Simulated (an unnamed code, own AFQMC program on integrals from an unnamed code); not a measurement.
**WNCl (triplet): AFQMC on the coupled-cluster ladder, def2-SVP**

How near does AFQMC come to the top of the ladder for WNCl (triplet)?

The runs use the unnamed code, Gaussian basis, and an in-house AFQMC program on its integrals; all values are calculated; def2-SVP, frozen cores.

Plan: PBE (unrestricted); CCSD(T) on UHF; r2SCAN (unrestricted); CCSDT(Q) on UHF; PBE0 (unrestricted); CCSD(T) on UHF; B3LYP (unrestricted); wB97M-V (unrestricted); CCSD(T) on UHF; B2PLYP (unrestricted); Phaseless AFQMC, CISD trial on UHF; CCSD(T) on ROHF; CCSDT(Q) on ROHF; Phaseless AFQMC, CISD trial on ROHF.

2 further runs of the same task are left out: 2 that didn't finish.

**1. What is computed**

The geometry is a PBE0/def2-TZVP stationary point (not a proven minimum) of the parent state, kept for this charge and spin. No spin-orbit coupling is included. Elements past krypton take def2 core potentials.

3 atoms, charge 0, spin multiplicity 3.

Atoms are counted from 1 here; the program's logs count them from 0.

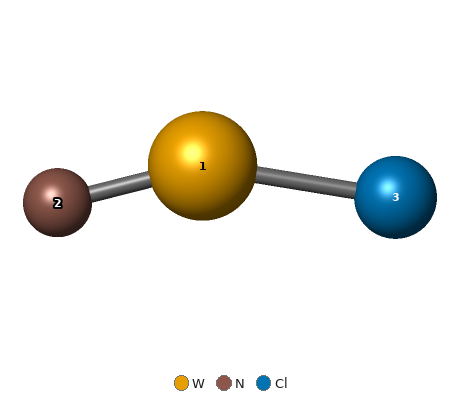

The structure; tungsten amber, nitrogen brown, chlorine blue; atoms are numbered from 1 in the order of the file.

**2. PBE (unrestricted)**

Contents of in.yaml:

```yaml
crystal:
  periodic: [false, false, false]
  atoms:
    - {symbol: W, position_ang: [0.000000, -0.065512, -0.246664]}
    - {symbol: N, position_ang: [0.000000, 0.477417, -1.911902]}
    - {symbol: Cl, position_ang: [0.000000, 0.151094, 2.034417]}
basis:
  gaussian: {orbitals: def2-SVP}
magnetization: {spin_polarized: true, initial_magnetization: 2}
hamiltonian: {xc: {name: PBE}}
output: {orbitals: {seedname: orbitals}}
```

The run is started by

```sh
$ dft run in.yaml --threads 1 --pin off --events-out ev --progress --plain --max-ram 5632MiB --backend cpu
```

What it wrote:

```text
Functional definition: PBE
  name "PBE"
  cite "Perdew, Burke & Ernzerhof, Phys. Rev. Lett. 77, 3865 (1996) doi:10.1103/PhysRevLett.77.3865"
  parent pbe
  parameter kappa = 0.804
  parameter beta = 0.06672455060314922
  exchange = pbe_x(kappa = kappa, mu = beta*pi^2/3)
  correlation = pbe_c(beta = beta)
674 factors; their error is unknown
mean field evaluation 1: about -15808.2311 eV, gradient 6.3e1 eV
mean field evaluation 2: about -15584.5205 eV, gradient 1.6e2 eV
mean field evaluation 4: about -15818.9901 eV, gradient 3.6e1 eV
mean field evaluation 8: about -15825.8537 eV, gradient 1.4e0 eV
mean field evaluation 16: about -15825.8411 eV, gradient 1.6e-2 eV
mean field evaluation 32: about -15819.4298 eV, gradient 2.1e1 eV
mean field evaluation 64: about -15825.8411 eV, gradient 4.7e-5 eV
mean field evaluation 96: about -15825.7372 eV, gradient 4.6e0 eV
mean field -15825.84106102 eV, -581.5889318523 hartree, gradient 1.8e-5 eV, S^2 2.310603; 10 other end points of the search recorded, 0 dependent functions left out
reference -15825.84110470 eV, -581.5889334574 hartree; 20, 18 occupied and 44, 46 virtual orbitals, 674 factors
Total energy: -15825.84110470 eV, -581.5889334574 hartree
```

Run time: 12 s. Hardware: 1 thread of AMD EPYC 7R13 (Zen 3), shared host; peak memory 1.7 GiB.

From the report: ⟨S²⟩ of the determinant 2.311 (pure triplet: 2.00).

**3. CCSD(T) on UHF**

Changes to in.yaml since step 2:

```diff
@@ -9,3 +9,2 @@
 magnetization: {spin_polarized: true, initial_magnetization: 2}
-hamiltonian: {xc: {name: PBE}}
-output: {orbitals: {seedname: orbitals}}
+correlation: {method: ccsd_t, electrons: outside_noble_gas, hamiltonian_folder: ham}
```

The run is started by

```sh
$ dft run in.yaml --threads 1 --pin off --events-out ev --progress --plain --max-ram 16896MiB --backend cuda --devices 0, --max-vram 18GiB
```

What it wrote (excerpt; [...] marks lines left out):

```text
Functional definition: HF
  name "HF"
  cite "Fock, Z. Phys. 61, 126 (1930) doi:10.1007/BF01340294"
  parent pbe
[...]
615 factors; integrals over basis functions are off by at most 9.2e-4 eV
[...]
mean field -15786.42454586 eV, -580.1404016374 hartree, gradient 4.2e-6 eV, S^2 3.471586; 18 other end points of the search recorded, 0 dependent functions left out
determinant -15786.42454586 eV, -580.1404016374 hartree, with singles and doubles -15797.58092354 eV, -580.5503909551 hartree
determinant -15785.37072226 eV, -580.1016743346 hartree, with singles and doubles -15797.07782054 eV, -580.5319022609 hartree
determinant -15785.28354144 eV, -580.0984704986 hartree, with singles and doubles -15796.69966622 eV, -580.5180053460 hartree
determinant -15784.85459733 eV, -580.0827070932 hartree, with singles and doubles -15795.79095799 eV, -580.4846109346 hartree
[...]
determinant -15786.42454586 eV, -580.1404016374 hartree, with singles and doubles -15797.68687061 eV, -580.5542844381 hartree
determinant -15785.37072226 eV, -580.1016743346 hartree, with singles and doubles -15797.17912118 eV, -580.5356249909 hartree
determinant -15784.77691770 eV, -580.0798524196 hartree, with singles and doubles -15797.37689084 eV, -580.5428928916 hartree
determinant -15784.39411279 eV, -580.0657845986 hartree, with singles and doubles -15797.14461152 eV, -580.5343567840 hartree
10 core orbitals not correlated: weight in the atoms' cores, before any rotation towards them, 0.982 or more for the frozen orbitals, at most 0.009 for the correlated occupied ones
reference -15786.42454586 eV, -580.1404016374 hartree; 10, 8 occupied and 44, 46 virtual orbitals, 615 factors
second order -9.97379654 eV of doubles, -0.00000000 eV of singles
cycle   1  -11.26232100 eV  change    3.7e-6 eV  update   5.3e-6
perturbative correction -0.49107792 eV, -0.0180467808 hartree
Total energy: -15798.17794478 eV, -580.5723310811 hartree
```

Run time: 25 s. Hardware: 1 × NVIDIA H100 80GB HBM3 with 1 thread of AMD EPYC 7R13 (Zen 3), shared host; peak host memory 1.7 GiB.

From the report: ⟨S²⟩ of the determinant 3.472 (pure triplet: 2.00); correlation -11.7534 eV; T1 0.086; largest double amplitude 0.07. The determinant is far from a pure spin state, so its energy mixes those of several spin states (harmless only where they are near-degenerate, as at dissociation).

This run also writes the integrals to the folder ham.

**4. r2SCAN (unrestricted)**

Changes to in.yaml since step 3:

```diff
@@ -9,2 +9,2 @@
 magnetization: {spin_polarized: true, initial_magnetization: 2}
-correlation: {method: ccsd_t, electrons: outside_noble_gas, hamiltonian_folder: ham}
+hamiltonian: {xc: {name: r2SCAN}}
```

The run is started by

```sh
$ dft run in.yaml --threads 1 --pin off --events-out ev --progress --plain --max-ram 5632MiB --backend cpu
```

What it wrote (excerpt; [...] marks lines left out):

```text
Functional definition: r2SCAN
  name "r2SCAN"
  cite "Furness, Kaplan, Ning, Perdew & Sun, J. Phys. Chem. Lett. 11, 8208 (2020) doi:10.1021/acs.jpclett.0c02405"
  cite "Furness, Kaplan, Ning, Perdew & Sun, J. Phys. Chem. Lett. 11, 9248 (2020) doi:10.1021/acs.jpclett.0c03077"
  parent r2scan
[...]
674 factors; their error is unknown
[...]
mean field -15830.82807309 eV, -581.7722011654 hartree, gradient 2.3e-5 eV, S^2 2.608502; 15 other end points of the search recorded, 0 dependent functions left out
reference -15830.82809788 eV, -581.7722020764 hartree; 20, 18 occupied and 44, 46 virtual orbitals, 674 factors
Total energy: -15830.82809788 eV, -581.7722020764 hartree
```

It took 38 s on 1 thread of AMD EPYC 7R13 (Zen 3), shared host; peak memory 1.7 GiB.

From the report: ⟨S²⟩ of the determinant 2.609 (pure triplet: 2.00). The determinant is far from a pure spin state, so its energy mixes those of several spin states (harmless only where they are near-degenerate, as at dissociation).

**5. CCSDT(Q) on UHF**

Changes to in.yaml since step 4:

```diff
@@ -9,2 +9,2 @@
 magnetization: {spin_polarized: true, initial_magnetization: 2}
-hamiltonian: {xc: {name: r2SCAN}}
+correlation: {method: ccsdt_q, electrons: outside_noble_gas}
```

The run is started by

```sh
$ dft run in.yaml --threads 1 --pin off --events-out ev --progress --plain --max-ram 16896MiB --backend cuda --devices 0, --max-vram 18GiB
```

What it wrote (excerpt; [...] marks lines left out):

```text
Functional definition: HF
  name "HF"
  cite "Fock, Z. Phys. 61, 126 (1930) doi:10.1007/BF01340294"
  parent pbe
[...]
1148 factors; integrals over basis functions are off by at most 1.3e-7 eV
[...]
mean field -15786.42468801 eV, -580.1404068615 hartree, gradient 4.8e-6 eV, S^2 3.471581; 20 other end points of the search recorded, 0 dependent functions left out
determinant -15786.42468801 eV, -580.1404068615 hartree, with singles and doubles -15797.58106579 eV, -580.5503961827 hartree
determinant -15785.37086567 eV, -580.1016796046 hartree, with singles and doubles -15797.07796353 eV, -580.5319075157 hartree
determinant -15785.28368624 eV, -580.0984758196 hartree, with singles and doubles -15796.69981563 eV, -580.5180108366 hartree
determinant -15784.85474227 eV, -580.0827124195 hartree, with singles and doubles -15795.79110337 eV, -580.4846162772 hartree
[...]
determinant -15785.37086567 eV, -580.1016796046 hartree, with singles and doubles -15797.17926255 eV, -580.5356301859 hartree
determinant -15784.77707632 eV, -580.0798582485 hartree, with singles and doubles -15797.37702386 eV, -580.5428977801 hartree
determinant -15784.39427353 eV, -580.0657905054 hartree, with singles and doubles -15797.14475314 eV, -580.5343619886 hartree
10 core orbitals not correlated: weight in the atoms' cores, before any rotation towards them, 0.982 or more for the frozen orbitals, at most 0.009 for the correlated occupied ones
reference -15786.42468801 eV, -580.1404068615 hartree; 10, 8 occupied and 44, 46 virtual orbitals, 1148 factors
second order -9.97380638 eV of doubles, -0.00000000 eV of singles
cycle   1  -10.12749525 eV  change   -1.5e-1 eV  update   1.6e-1
[...]
cycle  41  -11.87672339 eV  change   -5.6e-7 eV  update   1.4e-6
perturbative correction -0.10943641 eV, -0.0040217137 hartree
Total energy: -15798.41084781 eV, -580.5808901095 hartree
```

Wall time 33 s (1 × NVIDIA H100 80GB HBM3 with 1 thread of AMD EPYC 7R13 (Zen 3), shared host); peak host memory 1.7 GiB.

From the report: ⟨S²⟩ of the determinant 3.472 (pure triplet: 2.00); correlation -11.9862 eV; T1 0.098; largest double amplitude 0.09. The determinant is far from a pure spin state, so its energy mixes those of several spin states (harmless only where they are near-degenerate, as at dissociation).

**6. PBE0 (unrestricted)**

Changes to in.yaml since step 5:

```diff
@@ -9,2 +9,3 @@
 magnetization: {spin_polarized: true, initial_magnetization: 2}
-correlation: {method: ccsdt_q, electrons: outside_noble_gas}
+hamiltonian: {xc: {name: PBE0}}
+output: {orbitals: {seedname: orbitals}}
```

The run is started by

```sh
$ dft run in.yaml --threads 1 --pin off --events-out ev --progress --plain --max-ram 5632MiB --backend cpu
```

What it wrote (excerpt; [...] marks lines left out):

```text
Functional definition: PBE0
  name "PBE0"
  cite "Adamo & Barone, J. Chem. Phys. 110, 6158 (1999) doi:10.1063/1.478522"
  cite "Perdew, Burke & Ernzerhof, Phys. Rev. Lett. 77, 3865 (1996) doi:10.1103/PhysRevLett.77.3865"
  parent pbe
[...]
615 factors; integrals over basis functions are off by at most 9.2e-4 eV
[...]
mean field -15825.13086494 eV, -581.5628326275 hartree, gradient 3.3e-5 eV, S^2 2.595183; 13 other end points of the search recorded, 0 dependent functions left out
reference -15825.13089785 eV, -581.5628338372 hartree; 20, 18 occupied and 44, 46 virtual orbitals, 615 factors
Total energy: -15825.13089785 eV, -581.5628338372 hartree
```

It took 16 s on 1 thread of AMD EPYC 7R13 (Zen 3), shared host; peak memory 1.7 GiB.

From the report: ⟨S²⟩ of the determinant 2.595 (pure triplet: 2.00). The determinant is far from a pure spin state, so its energy mixes those of several spin states (harmless only where they are near-degenerate, as at dissociation).

**7. CCSD(T) on UHF**

Changes to in.yaml since step 6:

```diff
@@ -7,5 +7,4 @@
 basis:
-  gaussian: {orbitals: def2-SVP}
+  gaussian: {orbitals: def2-TZVPP}
 magnetization: {spin_polarized: true, initial_magnetization: 2}
-hamiltonian: {xc: {name: PBE0}}
-output: {orbitals: {seedname: orbitals}}
+correlation: {method: ccsd_t, electrons: outside_noble_gas}
```

The run is started by

```sh
$ dft run in.yaml --threads 1 --pin off --events-out ev --progress --plain --max-ram 16896MiB --backend cuda --devices 0, --max-vram 18GiB
```

What it wrote (excerpt; [...] marks lines left out):

```text
Functional definition: HF
  name "HF"
  cite "Fock, Z. Phys. 61, 126 (1930) doi:10.1007/BF01340294"
  parent pbe
[...]
824 factors; integrals over basis functions are off by at most 8.4e-4 eV
[...]
mean field -15793.03587657 eV, -580.3833635599 hartree, gradient 1.9e-6 eV, S^2 3.450547; 18 other end points of the search recorded, 0 dependent functions left out
determinant -15793.03587657 eV, -580.3833635599 hartree, with singles and doubles -15807.35022901 eV, -580.9094063094 hartree
determinant -15792.11258647 eV, -580.3494332745 hartree, with singles and doubles -15807.01227156 eV, -580.8969866022 hartree
determinant -15792.01732900 eV, -580.3459326268 hartree, with singles and doubles -15806.60640491 eV, -580.8820712778 hartree
determinant -15791.62255432 eV, -580.3314249252 hartree, with singles and doubles -15805.84281827 eV, -580.8540099864 hartree
[...]
determinant -15793.03587657 eV, -580.3833635599 hartree, with singles and doubles -15807.48644311 eV, -580.9144120852 hartree
determinant -15792.11258647 eV, -580.3494332745 hartree, with singles and doubles -15807.12044286 eV, -580.9009618239 hartree
determinant -15791.51862512 eV, -580.3276055973 hartree, with singles and doubles -15807.20234728 eV, -580.9039717560 hartree
determinant -15791.17770910 eV, -580.3150771649 hartree, with singles and doubles -15807.08429077 eV, -580.8996332592 hartree
10 core orbitals not correlated: weight in the atoms' cores, before any rotation towards them, 0.982 or more for the frozen orbitals, at most 0.009 for the correlated occupied ones
reference -15793.03587657 eV, -580.3833635599 hartree; 10, 8 occupied and 109, 111 virtual orbitals, 824 factors
second order -13.18022194 eV of doubles, -0.00000000 eV of singles
cycle   1  -14.45056463 eV  change    1.9e-6 eV  update   4.7e-6
perturbative correction -0.86258998 eV, -0.0316995972 hartree
Total energy: -15808.34903119 eV, -580.9461116123 hartree
```

Run time: 15 s. Hardware: 1 × NVIDIA H100 80GB HBM3 with 1 thread of AMD EPYC 7R13 (Zen 3), shared host; peak host memory 1.7 GiB.

From the report: ⟨S²⟩ of the determinant 3.451 (pure triplet: 2.00); correlation -15.3132 eV; T1 0.089; largest double amplitude 0.06. The determinant is far from a pure spin state, so its energy mixes those of several spin states (harmless only where they are near-degenerate, as at dissociation).

**8. B3LYP (unrestricted)**

Changes to in.yaml since step 7:

```diff
@@ -7,4 +7,4 @@
 basis:
-  gaussian: {orbitals: def2-TZVPP}
+  gaussian: {orbitals: def2-SVP}
 magnetization: {spin_polarized: true, initial_magnetization: 2}
-correlation: {method: ccsd_t, electrons: outside_noble_gas}
+hamiltonian: {xc: {name: B3LYP}}
```

The run is started by

```sh
$ dft run in.yaml --threads 1 --pin off --events-out ev --progress --plain --max-ram 5632MiB --backend cpu
```

What it wrote (excerpt; [...] marks lines left out):

```text
Functional definition: B3LYP
  name "B3LYP"
  cite "Stephens, Devlin, Chabalowski & Frisch, J. Phys. Chem. 98, 11623 (1994) doi:10.1021/j100096a001"
  cite "Becke, Phys. Rev. A 38, 3098 (1988) doi:10.1103/PhysRevA.38.3098"
  cite "Lee, Yang & Parr, Phys. Rev. B 37, 785 (1988) doi:10.1103/PhysRevB.37.785"
  cite "Vosko, Wilk & Nusair, Can. J. Phys. 58, 1200 (1980) doi:10.1139/p80-159"
[...]
615 factors; integrals over basis functions are off by at most 9.2e-4 eV
[...]
mean field -15832.20265337 eV, -581.8227160590 hartree, gradient 2.5e-5 eV, S^2 2.451954; 8 other end points of the search recorded, 0 dependent functions left out
reference -15832.20286999 eV, -581.8227240197 hartree; 20, 18 occupied and 44, 46 virtual orbitals, 615 factors
Total energy: -15832.20286999 eV, -581.8227240197 hartree
```

Run time: 9.5 s. Hardware: 1 thread of AMD EPYC 7R13 (Zen 3), shared host; peak memory 1.7 GiB.

From the report: ⟨S²⟩ of the determinant 2.452 (pure triplet: 2.00).

**9. wB97M-V (unrestricted)**

Changes to in.yaml since step 8:

```diff
@@ -9,2 +9,3 @@
 magnetization: {spin_polarized: true, initial_magnetization: 2}
-hamiltonian: {xc: {name: B3LYP}}
+hamiltonian: {xc: {name: wB97M-V}}
+output: {orbitals: {seedname: orbitals}}
```

The command is unchanged.

What it wrote (excerpt; [...] marks lines left out):

```text
Functional definition: wB97M-V
  name "wB97M-V"
  cite "Mardirossian & Head-Gordon, J. Chem. Phys. 144, 214110 (2016) doi:10.1063/1.4952647"
  cite "Becke, J. Chem. Phys. 107, 8554 (1997) doi:10.1063/1.475007"
  cite "Vydrov & Van Voorhis, J. Chem. Phys. 133, 244103 (2010) doi:10.1063/1.3521275"
  # Of w^i u^j: cxij and so on, Table III.
[...]
  gx(w, u) = 1 - cx + cx01*u + cx10*w
  gss(w, u) = css00 + css04*u^4 + css10*w + css20*w^2 + css43*w^4*u^3
  gos(w, u) = cos00 + cos10*w + (cos20 + cos21*u)*w^2 + (cos60 + cos61*u)*w^6
[...]
      + integral(e_c_pw_mod_opposite_spin*gos(b97_w_opposite, b97_u_opposite)) + vv10(b, c)
615 factors; integrals over basis functions are off by at most 9.2e-4 eV
136 factors; integrals over basis functions are off by at most 7.9e-4 eV
[...]
mean field -15827.50593788 eV, -581.6501149483 hartree, gradient 1.9e-5 eV, S^2 2.460710; 6 other end points of the search recorded, 0 dependent functions left out
reference -15827.50598769 eV, -581.6501167786 hartree; 20, 18 occupied and 44, 46 virtual orbitals, 615 factors
Total energy: -15827.50598769 eV, -581.6501167786 hartree
```

Wall time 22 s (1 thread of AMD EPYC 7R13 (Zen 3), shared host); peak memory 1.7 GiB.

From the report: ⟨S²⟩ of the determinant 2.461 (pure triplet: 2.00).

**10. CCSD(T) on UHF**

Changes to in.yaml since step 9:

```diff
@@ -7,5 +7,4 @@
 basis:
-  gaussian: {orbitals: def2-SVP}
+  gaussian: {orbitals: "def2-QZVPP.json"}
 magnetization: {spin_polarized: true, initial_magnetization: 2}
-hamiltonian: {xc: {name: wB97M-V}}
-output: {orbitals: {seedname: orbitals}}
+correlation: {method: ccsd_t, electrons: outside_noble_gas}
```

The run is started by

```sh
$ dft run in.yaml --threads 1 --pin off --events-out ev --progress --plain --max-ram 16896MiB --backend cuda --devices 0, --max-vram 18GiB
```

What it wrote (excerpt; [...] marks lines left out):

```text
Functional definition: HF
  name "HF"
  cite "Fock, Z. Phys. 61, 126 (1930) doi:10.1007/BF01340294"
  parent pbe
[...]
1271 factors; integrals over basis functions are off by at most 6.2e-4 eV
[...]
mean field -15793.47991239 eV, -580.3996815750 hartree, gradient 2.8e-6 eV, S^2 3.448637; 18 other end points of the search recorded, 0 dependent functions left out
determinant -15793.47991239 eV, -580.3996815750 hartree, with singles and doubles -15808.82772845 eV, -580.9637034122 hartree
determinant -15792.57355452 eV, -580.3663735377 hartree, with singles and doubles -15808.54532457 eV, -580.9533252612 hartree
determinant -15792.47473155 eV, -580.3627418607 hartree, with singles and doubles -15808.13198717 eV, -580.9381353918 hartree
determinant -15792.08332863 eV, -580.3483580688 hartree, with singles and doubles -15807.38114050 eV, -580.9105422856 hartree
[...]
determinant -15793.47991239 eV, -580.3996815750 hartree, with singles and doubles -15808.89469451 eV, -580.9661643696 hartree
determinant -15792.57355452 eV, -580.3663735377 hartree, with singles and doubles -15808.56761948 eV, -580.9541445837 hartree
determinant -15791.97856521 eV, -580.3445080838 hartree, with singles and doubles -15808.63020616 eV, -580.9564446018 hartree
determinant -15791.64448673 eV, -580.3322309261 hartree, with singles and doubles -15808.53183856 eV, -580.9528296593 hartree
10 core orbitals not correlated: weight in the atoms' cores, before any rotation towards them, 0.982 or more for the frozen orbitals, at most 0.009 for the correlated occupied ones
reference -15793.47991239 eV, -580.3996815750 hartree; 10, 8 occupied and 188, 190 virtual orbitals, 1271 factors
second order -14.23358351 eV of doubles, -0.00000000 eV of singles
cycle   1  -15.41478099 eV  change    1.1e-6 eV  update   3.8e-6
perturbative correction -0.97569431 eV, -0.0358561047 hartree
Total energy: -15809.87038769 eV, -581.0020204326 hartree
```

Run time: 35 s. Hardware: 1 × NVIDIA H100 80GB HBM3 with 1 thread of AMD EPYC 7R13 (Zen 3), shared host; peak host memory 1.7 GiB.

From the report: ⟨S²⟩ of the determinant 3.449 (pure triplet: 2.00); correlation -16.3905 eV; T1 0.091; largest double amplitude 0.05. The determinant is far from a pure spin state, so its energy mixes those of several spin states (harmless only where they are near-degenerate, as at dissociation).

**11. B2PLYP (unrestricted)**

Changes to in.yaml since step 10:

```diff
@@ -7,4 +7,5 @@
 basis:
-  gaussian: {orbitals: "def2-QZVPP.json"}
+  gaussian: {orbitals: def2-SVP}
 magnetization: {spin_polarized: true, initial_magnetization: 2}
-correlation: {method: ccsd_t, electrons: outside_noble_gas}
+hamiltonian: {xc: {name: B2PLYP}}
+correlation: {electrons: outside_noble_gas}
```

The run is started by

```sh
$ dft run in.yaml --threads 1 --pin off --events-out ev --progress --plain --max-ram 5632MiB --backend cpu
```

What it wrote (excerpt; [...] marks lines left out):

```text
Functional definition: B2PLYP
  name "B2PLYP"
  cite "Grimme, J. Chem. Phys. 124, 034108 (2006) doi:10.1063/1.2148954"
  cite "Becke, Phys. Rev. A 38, 3098 (1988) doi:10.1103/PhysRevA.38.3098"
  cite "Lee, Yang & Parr, Phys. Rev. B 37, 785 (1988) doi:10.1103/PhysRevB.37.785"
[...]
615 factors; integrals over basis functions are off by at most 9.2e-4 eV
[...]
mean field -15816.32495412 eV, -581.2392213737 hartree, gradient 4.4e-6 eV, S^2 2.896555; 11 other end points of the search recorded, 0 dependent functions left out
10 core orbitals not correlated: weight in the atoms' cores, before any rotation towards them, 0.990 or more for the frozen orbitals, at most 0.007 for the correlated occupied ones
reference -15816.32509029 eV, -581.2392263779 hartree; 10, 8 occupied and 44, 46 virtual orbitals, 615 factors
second order -14.78365670 eV of doubles, -0.00000000 eV of singles
Total energy: -15820.31667760 eV, -581.3859145059 hartree
```

It took 25 s on 1 thread of AMD EPYC 7R13 (Zen 3), shared host; peak memory 1.7 GiB.

From the report: ⟨S²⟩ of the determinant 2.897 (pure triplet: 2.00). The determinant is far from a pure spin state, so its energy mixes those of several spin states (harmless only where they are near-degenerate, as at dissociation).

(Part 1 of 2 ends here.)
